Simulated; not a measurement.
# Electron bands of TiAl₃, by element

TiAl₃ in the tetragonal space group I4/mmm; a = 3.822 Å and c = 8.561 Å. Calculated with the PBE functional (a plane-wave cutoff of 420 eV and 14 × 14 × 14 k-points). The size of the dots shows how much of each state lies on each element, as shares of the weight projected on atoms.

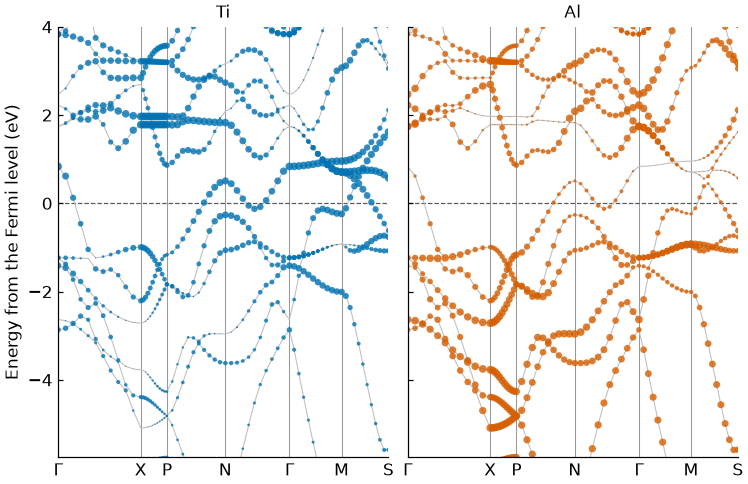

Within 0.3 eV of the Fermi level the states on these lines have 72 % of their weight on Ti and 28 % on Al. The structure is taken as given: this run doesn't tell whether it is the form that the compound takes at room conditions.

The run (SCF, bands and DOS, PBE, TiAl3, 4 atoms, k-mesh 14×14×14, cutoff 420 eV, dense mesh 20×20×20) took 11 s on 8 threads of Arm Neoverse N1, shared host.
